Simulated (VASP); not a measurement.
# Where the states of BaHfO₃ lie

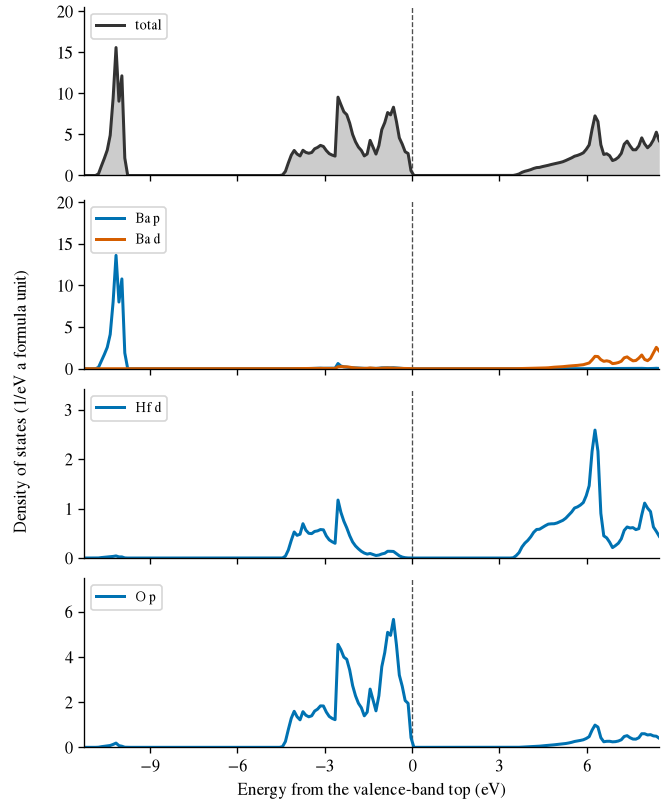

BaHfO₃ in the cubic space group Pm3̄m, a = 4.123 Å. Calculated in VASP with the LDA functional (10 × 10 × 10 k-points). The cell was relaxed with LDA. Zero is the top of the valence band.

A gap of 3.47 eV parts the filled from the empty states on this mesh. The filled states reach without a break from zero down to about −4.4 eV and hold 18 electrons a formula unit; taken together they are mostly O p (about 60 %). Below them, between −10.8 and −9.9 eV, lie states for 6 electrons: mostly Ba p (about 85 %). The run's other 14 electrons a formula unit lie deeper. In the first eV above the gap the states are mostly Hf d (about 60 %). Gaps from LDA tend to be too small. The curves by orbital and the shares of the total count only what lies inside spheres round the atoms; the rest lies between them. Spin–orbit coupling is left out.

Measured cost: 9.2 s on 4 MPI ranks of Intel Xeon 6975P-C (Granite Rapids), shared host (VASP, SCF and DOS, LDA, BaHfO3, 5 atoms, k-mesh 10×10×10, cutoff 520 eV).
